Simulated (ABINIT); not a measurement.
# CaF2 (Fluorite): making up for missing bands, part 2 of 2

Wanted: gap and time of CaF2 (Fluorite) with truncated and completed band sums.

ABINIT 10.8.3; PBE and many-body steps on it, plane waves. Known limits of the many-body steps: not at the basis limit.

So far. Step 3 (Screening, 6×6×6 mesh, 133 bands, screening to 190.5 eV): Local fields lower ε∞ by 8 %. Step 4 (133 bands): The gap on the mesh goes from 7.33 eV to 10.30 eV, a correction of +2.97 eV.

### Step 6. 22 bands

This step: G0W0 on PBE, plane waves, norm-conserving pseudopotentials.

run.abi reads:

```
acell 3*1.0 Angstrom
rprim 
  -0.000000000000 2.731000000000 2.731000000000
  2.731000000000 0.000000000000 2.731000000000
  2.731000000000 2.731000000000 -0.000000000000
ntypat 2
znucl 20 9
natom 3
typat 1 2 2
xred 
  0.000000000000 0.000000000000 0.000000000000
  0.250000000000 0.250000000000 0.250000000000
  0.750000000000 0.750000000000 0.750000000000
pp_dirpath "pseudos"
pseudos "Ca.upf, F.upf"
ecut 36
ngkpt 6 6 6
nshiftk 1
shiftk 0 0 0
kptopt 1
chksymbreak 0
istwfk *1
occopt 1
irdwfk 1
optdriver 4
nband 22
gwcalctyp 0
ecutsigx 36
symsigma 1
nkptgw 2
kptgw 
  0.5000000000 0.5000000000 0.0000000000
  0.0000000000 0.0000000000 0.0000000000
bdgw 
  10 14
  10 15
ecuteps 7
irdscr 1
ppmodel 1
indata_prefix "in"
outdata_prefix "out"
tmpdata_prefix "tmp"
```

Command:

```bash
> OMP_NUM_THREADS=1 mpirun -n 8 abinit run.abi > log
```

The program printed:

```text
.Version 10.8.3 of ABINIT. v10.8.2 released Aug 2026.

 Symmetries : space group Fm -3 m (#225); Bravais cF (face-center cubic)
[... echo of the input left out ...]
== DATASET  1 ==================================================================
-   mpi_nproc: 8, omp_nthreads: 1 (-1 if OMP is not activated)

--- !DatasetInfo
iteration_state: {dtset: 1, }
dimensions: {natom: 3, nkpt: 16, mband: 22, nsppol: 1, nspinor: 1, nspden: 1, mpw: 2874, }
cutoff_energies: {ecut:  36.0, pawecutdg:  -1.0, }
electrons: {nelect:   2.40000000E+01, charge:   0.00000000E+00, occopt:   1.00000000E+00, tsmear:   1.00000000E-02, }

 SIGMA: Calculation of the GW corrections

 Based on a program developped by R.W. Godby, V. Olevano, G. Onida, and L. Reining.
 Incorporated in ABINIT by V. Olevano, G.-M. Rignanese, and M. Torrent.
.Using double precision arithmetic ; gwpc =  8

[... cell and pseudopotentials left out ...]
--------------------------------------------------------------------------------

 ==== K-mesh for the wavefunctions ====
 Number of points in the irreducible wedge :    16
[... list of points left out ...]
 Together with 48 symmetry operations and time-reversal symmetry
 yields   216 points in the full Brillouin Zone.

 ==== Q-mesh for screening function ====
 Number of points in the irreducible wedge :    16
[... list of points left out ...]
 Together with 48 symmetry operations and time-reversal symmetry
 yields   216 points in the full Brillouin Zone.

 vcoul_init : cutoff-mode = AUXILIARY_FUNCTION
 q-points for optical limit:   1
     1)      0.000010    0.000020    0.000030
 setmesh: FFT mesh size selected  =    40x   40x   40
          total number of points  =        64000

 Number of electrons calculated from density =   24.0000; Expected =   24.0000
[...]
number of omega for Sigma on real axis              0
 max omega for Sigma on real axis  [eV]           0.00
 zcut for avoiding poles [eV]                     0.10

 EPSILON^-1 parameters (SCR file):
 dimension of the eps^-1 matrix on file            259
 dimension of the eps^-1 matrix used               259
 number of plane-waves for wavefunctions          2741
 number of bands                                    22
 number of q-points in IBZ                          16
 number of frequencies                               2
 number of real frequencies                          1
 number of imag frequencies                          1

 matrix elements of self-energy operator (all in [eV])

 Perturbative Calculation

--- !SelfEnergy_ee
iteration_state: {dtset: 1, }
kpoint     : [   0.500,    0.500,    0.000, ]
spin       : 1
KS_gap     :    8.145
QP_gap     :   13.445
Delta_QP_KS:    5.301
data: !SigmaeeData |
     Band     E0 <VxcDFT>   SigX SigC(E0)      Z dSigC/dE  Sig(E)    E-E0       E
       10   0.851 -22.573 -30.137   5.262   0.802  -0.248 -24.418  -1.846  -0.994
       11   0.851 -22.573 -30.137   5.262   0.802  -0.248 -24.418  -1.846  -0.994
       12   1.210 -23.182 -30.767   5.324   0.802  -0.247 -24.996  -1.814  -0.604
[...]
--- !SelfEnergy_ee
iteration_state: {dtset: 1, }
kpoint     : [   0.000,    0.000,    0.000, ]
spin       : 1
KS_gap     :    7.585
QP_gap     :   11.371
Delta_QP_KS:    3.786
data: !SigmaeeData |
     Band     E0 <VxcDFT>   SigX SigC(E0)      Z dSigC/dE  Sig(E)    E-E0       E
[...]
14  10.399 -14.763  -7.265  -2.337   0.877  -0.140 -10.235   4.528  14.927
       15  10.399 -14.763  -7.265  -2.337   0.877  -0.140 -10.235   4.528  14.927

== END DATASET(S) ==============================================================
================================================================================

 -outvars: echo values of variables after computation  --------
           etotal      0.0000000000E+00
            nband          22
             nkpt          16
          spgroup         225
 [... the other variables as echoed above ...]

 Calculation completed.
```

Wall time 9.1 s (8 MPI ranks of Intel Xeon Platinum 8259CL at 2.50GHz (Skylake/Cascade Lake), shared host); peak memory 1.6 GiB.

This step gave:

* G0W0 gap on the points computed: 11.06 eV
* starting gap on the mesh: 7.332 eV
* k of the valence top: 0.5, 0.5, 0
* k of the conduction bottom: 0, 0, 0
* Z at the valence top: 0.802
* Z at the conduction bottom: 0.897
* least direct G0W0 gap on the computed points: 11.37 eV

Against G0W0 in ABINIT (6×6×6 mesh, 133 bands, screening to 190.5 eV, Godby-Needs plasmon pole), the gap moves by +0.759 eV.

### Step 7. Screening, 6×6×6 mesh, 22 bands, screening to 190.5 eV

This step: RPA screening on PBE, plane waves, norm-conserving pseudopotentials.

Edit run.abi of step 6 so:

```diff
@@ -24,17 +24,10 @@
 irdwfk 1
-optdriver 4
+optdriver 3
 nband 22
-gwcalctyp 0
-ecutsigx 36
-symsigma 1
-nkptgw 2
-kptgw 
-  0.5000000000 0.5000000000 0.0000000000
-  0.0000000000 0.0000000000 0.0000000000
-bdgw 
-  10 14
-  10 15
 ecuteps 7
-irdscr 1
-ppmodel 1
+inclvkb 2
+awtr 1
+symchi 1
+gwcomp 1
+gwencomp 3
 indata_prefix "in"
```

The program printed:

```text
.Version 10.8.3 of ABINIT. v10.8.2 released Aug 2026.

 Symmetries : space group Fm -3 m (#225); Bravais cF (face-center cubic)
[... echo of the input left out ...]
== DATASET  1 ==================================================================
-   mpi_nproc: 8, omp_nthreads: 1 (-1 if OMP is not activated)

--- !DatasetInfo
iteration_state: {dtset: 1, }
dimensions: {natom: 3, nkpt: 16, mband: 22, nsppol: 1, nspinor: 1, nspden: 1, mpw: 2874, }
cutoff_energies: {ecut:  36.0, pawecutdg:  -1.0, }
[...]
--------------------------------------------------------------------------------
[... chi0 elements left out ...]
 For q-point:  0.000010 0.000020 0.000030
  dielectric constant =   1.9926
  dielectric constant without local fields =   2.1138

  Average fulfillment of the sum rule on Im[epsilon] for q-point    1 :    130.17  [%]
[... wings left out ...]
  q-point number  2        q = ( 0.166667, 0.000000, 0.000000) [r.l.u.]
--------------------------------------------------------------------------------
[... chi0 elements left out ...]
  Average fulfillment of the sum rule on Im[epsilon] for q-point    2 :    153.70  [%]

 [... 14 further q-points ...]
```

Elapsed: 2 min, on 8 MPI ranks; peak memory 1.9 GiB.

Numbers from this step:

- ε∞ with local fields, on this mesh, along the program's q direction: 1.993
- the same without local fields: 2.114
- plasma frequency: 28.50 eV
- plane waves in the screening matrix: 259

### Step 8. 22 bands, completed

This step: G0W0 on PBE, plane waves, norm-conserving pseudopotentials.

Edit run.abi of step 7 so:

```diff
@@ -24,8 +24,17 @@
 irdwfk 1
-optdriver 3
+optdriver 4
 nband 22
+gwcalctyp 0
+ecutsigx 36
+symsigma 1
+nkptgw 2
+kptgw 
+  0.5000000000 0.5000000000 0.0000000000
+  0.0000000000 0.0000000000 0.0000000000
+bdgw 
+  10 14
+  10 15
 ecuteps 7
-inclvkb 2
-awtr 1
-symchi 1
+irdscr 1
+ppmodel 1
 gwcomp 1
```

The program printed:

```text
.Version 10.8.3 of ABINIT. v10.8.2 released Aug 2026.

 Symmetries : space group Fm -3 m (#225); Bravais cF (face-center cubic)
[... echo of the input left out ...]
== DATASET  1 ==================================================================
-   mpi_nproc: 8, omp_nthreads: 1 (-1 if OMP is not activated)

--- !DatasetInfo
iteration_state: {dtset: 1, }
dimensions: {natom: 3, nkpt: 16, mband: 22, nsppol: 1, nspinor: 1, nspden: 1, mpw: 2874, }
cutoff_energies: {ecut:  36.0, pawecutdg:  -1.0, }
[...]
Band     E0 <VxcDFT>   SigX SigC(E0)      Z dSigC/dE  Sig(E)    E-E0       E
[...]
14  10.399 -14.763  -7.265  -3.638   0.888  -0.126 -11.334   3.429  13.828
       15  10.399 -14.763  -7.265  -3.638   0.888  -0.126 -11.334   3.429  13.828

== END DATASET(S) ==============================================================
================================================================================

 -outvars: echo values of variables after computation  --------
           etotal      0.0000000000E+00
            nband          22
             nkpt          16
          spgroup         225
 [... the other variables as echoed above ...]

 Calculation completed.
```

The job ended after 9.8 s (8 MPI ranks; peak memory 1.7 GiB).

This step gave:

| Property | Result |
| --- | --- |
| G0W0 gap on the points computed | 11.09 eV |
| starting gap on the mesh | 7.332 eV |
| k of the valence top | 0.5, 0.5, 0 |
| k of the conduction bottom | 0, 0, 0 |
| least direct G0W0 gap on the computed points | 11.39 eV |

Against G0W0 in ABINIT (6×6×6 mesh, 133 bands, screening to 190.5 eV, Godby-Needs plasmon pole), the gap moves by +0.787 eV.

### Step 9. Screening, 6×6×6 mesh, 54 bands, screening to 190.5 eV

This step: RPA screening on PBE, plane waves, norm-conserving pseudopotentials.

Edit run.abi of step 8 so:

```diff
@@ -24,19 +24,8 @@
 irdwfk 1
-optdriver 4
-nband 22
-gwcalctyp 0
-ecutsigx 36
-symsigma 1
-nkptgw 2
-kptgw 
-  0.5000000000 0.5000000000 0.0000000000
-  0.0000000000 0.0000000000 0.0000000000
-bdgw 
-  10 14
-  10 15
+optdriver 3
+nband 54
 ecuteps 7
-irdscr 1
-ppmodel 1
-gwcomp 1
-gwencomp 3
+inclvkb 2
+awtr 1
+symchi 1
 indata_prefix "in"
```

The program printed:

```text
.Version 10.8.3 of ABINIT. v10.8.2 released Aug 2026.

 Symmetries : space group Fm -3 m (#225); Bravais cF (face-center cubic)
[... echo of the input left out ...]
== DATASET  1 ==================================================================
-   mpi_nproc: 8, omp_nthreads: 1 (-1 if OMP is not activated)

--- !DatasetInfo
iteration_state: {dtset: 1, }
dimensions: {natom: 3, nkpt: 16, mband: 54, nsppol: 1, nspinor: 1, nspden: 1, mpw: 2874, }
cutoff_energies: {ecut:  36.0, pawecutdg:  -1.0, }
[...]
--------------------------------------------------------------------------------
[... chi0 elements left out ...]
 For q-point:  0.000010 0.000020 0.000030
  dielectric constant =   2.1682
  dielectric constant without local fields =   2.3417

  Average fulfillment of the sum rule on Im[epsilon] for q-point    1 :     41.06  [%]
[... wings left out ...]
  q-point number  2        q = ( 0.166667, 0.000000, 0.000000) [r.l.u.]
--------------------------------------------------------------------------------
[... chi0 elements left out ...]
  Average fulfillment of the sum rule on Im[epsilon] for q-point    2 :     60.75  [%]

 [... 14 further q-points ...]
```

The job ended after 80 s (8 MPI ranks; peak memory 1.9 GiB; 11 min of CPU time).

Numbers from this step:

* ε∞ with local fields, on this mesh, along the program's q direction: 2.168
* the same without local fields: 2.342
* plasma frequency: 28.50 eV
* plane waves in the screening matrix: 259

### Step 10. 54 bands

This step: G0W0 on PBE, plane waves, norm-conserving pseudopotentials.

Edit run.abi of step 9 so:

```diff
@@ -24,8 +24,17 @@
 irdwfk 1
-optdriver 3
+optdriver 4
 nband 54
+gwcalctyp 0
+ecutsigx 36
+symsigma 1
+nkptgw 2
+kptgw 
+  0.5000000000 0.5000000000 0.0000000000
+  0.0000000000 0.0000000000 0.0000000000
+bdgw 
+  10 14
+  10 15
 ecuteps 7
-inclvkb 2
-awtr 1
-symchi 1
+irdscr 1
+ppmodel 1
 indata_prefix "in"
```

The program printed:

```text
.Version 10.8.3 of ABINIT. v10.8.2 released Aug 2026.

 Symmetries : space group Fm -3 m (#225); Bravais cF (face-center cubic)
[... echo of the input left out ...]
== DATASET  1 ==================================================================
-   mpi_nproc: 8, omp_nthreads: 1 (-1 if OMP is not activated)

--- !DatasetInfo
iteration_state: {dtset: 1, }
dimensions: {natom: 3, nkpt: 16, mband: 54, nsppol: 1, nspinor: 1, nspden: 1, mpw: 2874, }
cutoff_energies: {ecut:  36.0, pawecutdg:  -1.0, }
[...]
Band     E0 <VxcDFT>   SigX SigC(E0)      Z dSigC/dE  Sig(E)    E-E0       E
[...]
14  10.399 -14.763  -7.265  -3.412   0.876  -0.142 -11.185   3.578  13.977
       15  10.399 -14.763  -7.265  -3.412   0.876  -0.142 -11.185   3.578  13.977

== END DATASET(S) ==============================================================
================================================================================

 -outvars: echo values of variables after computation  --------
           etotal      0.0000000000E+00
            nband          54
             nkpt          16
          spgroup         225
 [... the other variables as echoed above ...]

 Calculation completed.
```

The job ended after 13 s (8 MPI ranks; peak memory 1.9 GiB).

This step gave:

| Property | Result |
| --- | --- |
| G0W0 gap on the points computed | 10.25 eV |
| starting gap on the mesh | 7.332 eV |
| k of the valence top | 0.5, 0.5, 0 |
| k of the conduction bottom | 0, 0, 0 |
| least direct G0W0 gap on the computed points | 10.58 eV |

Against G0W0 in ABINIT (6×6×6 mesh, 133 bands, screening to 190.5 eV, Godby-Needs plasmon pole), the gap moves by −0.054 eV.

### Step 11. Screening, 6×6×6 mesh, 54 bands, screening to 190.5 eV

This step: RPA screening on PBE, plane waves, norm-conserving pseudopotentials.

Edit run.abi of step 10 so:

```diff
@@ -24,17 +24,10 @@
 irdwfk 1
-optdriver 4
+optdriver 3
 nband 54
-gwcalctyp 0
-ecutsigx 36
-symsigma 1
-nkptgw 2
-kptgw 
-  0.5000000000 0.5000000000 0.0000000000
-  0.0000000000 0.0000000000 0.0000000000
-bdgw 
-  10 14
-  10 15
 ecuteps 7
-irdscr 1
-ppmodel 1
+inclvkb 2
+awtr 1
+symchi 1
+gwcomp 1
+gwencomp 2
 indata_prefix "in"
```

The program printed:

```text
.Version 10.8.3 of ABINIT. v10.8.2 released Aug 2026.

 Symmetries : space group Fm -3 m (#225); Bravais cF (face-center cubic)
[... echo of the input left out ...]
== DATASET  1 ==================================================================
-   mpi_nproc: 8, omp_nthreads: 1 (-1 if OMP is not activated)

--- !DatasetInfo
iteration_state: {dtset: 1, }
dimensions: {natom: 3, nkpt: 16, mband: 54, nsppol: 1, nspinor: 1, nspden: 1, mpw: 2874, }
cutoff_energies: {ecut:  36.0, pawecutdg:  -1.0, }
[...]
--------------------------------------------------------------------------------
[... chi0 elements left out ...]
 For q-point:  0.000010 0.000020 0.000030
  dielectric constant =   2.1720
  dielectric constant without local fields =   2.3417

  Average fulfillment of the sum rule on Im[epsilon] for q-point    1 :     96.70  [%]
[... wings left out ...]
  q-point number  2        q = ( 0.166667, 0.000000, 0.000000) [r.l.u.]
--------------------------------------------------------------------------------
[... chi0 elements left out ...]
  Average fulfillment of the sum rule on Im[epsilon] for q-point    2 :     98.73  [%]

 [... 14 further q-points ...]
```

Elapsed: 2.9 min, on 8 MPI ranks; peak memory 2.1 GiB; 23 min of CPU time.

This step gave:

* ε∞ with local fields, on this mesh, along the program's q direction: 2.172
* the same without local fields: 2.342
* plasma frequency: 28.50 eV
* plane waves in the screening matrix: 259

### Step 12. 54 bands, completed

This step: G0W0 on PBE, plane waves, norm-conserving pseudopotentials.

Edit run.abi of step 11 so:

```diff
@@ -24,8 +24,17 @@
 irdwfk 1
-optdriver 3
+optdriver 4
 nband 54
+gwcalctyp 0
+ecutsigx 36
+symsigma 1
+nkptgw 2
+kptgw 
+  0.5000000000 0.5000000000 0.0000000000
+  0.0000000000 0.0000000000 0.0000000000
+bdgw 
+  10 14
+  10 15
 ecuteps 7
-inclvkb 2
-awtr 1
-symchi 1
+irdscr 1
+ppmodel 1
 gwcomp 1
```

The program printed:

```text
.Version 10.8.3 of ABINIT. v10.8.2 released Aug 2026.

 Symmetries : space group Fm -3 m (#225); Bravais cF (face-center cubic)
[... echo of the input left out ...]
== DATASET  1 ==================================================================
-   mpi_nproc: 8, omp_nthreads: 1 (-1 if OMP is not activated)

--- !DatasetInfo
iteration_state: {dtset: 1, }
dimensions: {natom: 3, nkpt: 16, mband: 54, nsppol: 1, nspinor: 1, nspden: 1, mpw: 2874, }
cutoff_energies: {ecut:  36.0, pawecutdg:  -1.0, }
[...]
Band     E0 <VxcDFT>   SigX SigC(E0)      Z dSigC/dE  Sig(E)    E-E0       E
[...]
14  10.399 -14.763  -7.265  -4.338   0.877  -0.140 -11.991   2.772  13.172
       15  10.399 -14.763  -7.265  -4.338   0.877  -0.140 -11.991   2.772  13.172

== END DATASET(S) ==============================================================
================================================================================

 -outvars: echo values of variables after computation  --------
           etotal      0.0000000000E+00
            nband          54
             nkpt          16
          spgroup         225
 [... the other variables as echoed above ...]

 Calculation completed.
```

Wall time 13 s (8 MPI ranks); peak memory 1.9 GiB; 1.8 min of CPU time.

This step gave:

| Item | Value |
| --- | --- |
| G0W0 gap on the points computed | 10.60 eV |
| starting gap on the mesh | 7.332 eV |
| k of the valence top | 0.5, 0.5, 0 |
| k of the conduction bottom | 0, 0, 0 |
| least direct G0W0 gap on the computed points | 10.90 eV |

Against G0W0 in ABINIT (6×6×6 mesh, 133 bands, screening to 190.5 eV, Godby-Needs plasmon pole), the gap moves by +0.293 eV.

### Step 13. The runs together

Times are wall times on 8 MPI ranks of Intel Xeon Platinum 8259CL at 2.50GHz (Skylake/Cascade Lake), shared host, good to a factor of about two. A run's time includes the screening step that it read.

```tsv
run	mesh	bands	screening cutoff (eV)	DFT gap (eV)	gap on the mesh (eV)	direct (eV)	ε∞ used	time
133 bands	6×6×6	133	190.5	7.332	10.302	10.623	2.18	4.7 min
22 bands	6×6×6	22	190.5	7.332	11.061	11.372	1.98	36 s
22 bands, completed	6×6×6	22	190.5	7.332	11.089	11.392	1.99	2.2 min
54 bands	6×6×6	54	190.5	7.332	10.248	10.575	2.17	93 s
54 bands, completed	6×6×6	54	190.5	7.332	10.595	10.904	2.17	3.1 min
```

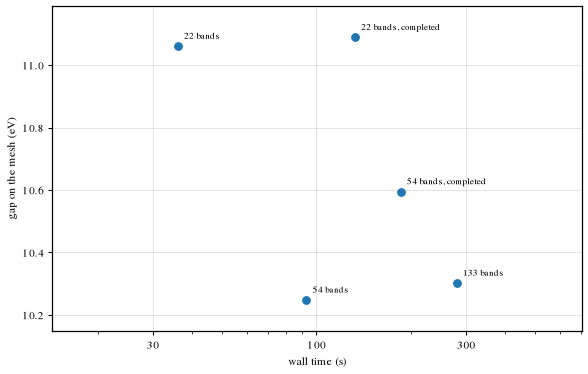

Result against wall time.

### Step 14. Results

```yaml
133_bands: 10.302 eV
22_bands: 11.061 eV
22_bands_completed: 11.089 eV
54_bands: 10.248 eV
54_bands_completed: 10.595 eV
```

In words: 22 bands: +0.759 eV against 133 bands. 22 bands, completed: +0.787 eV against 133 bands. 54 bands: −0.054 eV against 133 bands. 54 bands, completed: +0.293 eV against 133 bands. The row with most bands is itself short of the limit, so it is no exact reference, and agreement of a truncated run with it can be a cancellation between the edges. In the G0W0 runs levels were corrected at 2 k points alone, so a gap called «on the mesh» is the least over those, and an edge elsewhere would be missed.

[Paths, hosts, dates, memory and timing lines, banners, echoed tables and standing remarks are left out of the program output.]

[Logs are printed without paths, hosts, clocks, repeated set-up lines and the standing remarks that a program may print on its own settings, such as how far it seeks lower states.]

[Runs of the session that timed out or met a known fault of the program may be left out.]

[Hosts, paths, dates, database ids (printed as entryN), source tags and the programs' standing remarks are cut or masked in the printed files.]

[G0W0 gaps are taken among the corrected bands and points alone; a level outside them can change the order at an edge.]

[Where the unnamed code stands beside ABINIT at settings called matched, ABINIT's density can come from a denser mesh and the files from another edition; pairs whose starting gaps differed by over 0.03 eV were left out, so agreement reads better than it is.]
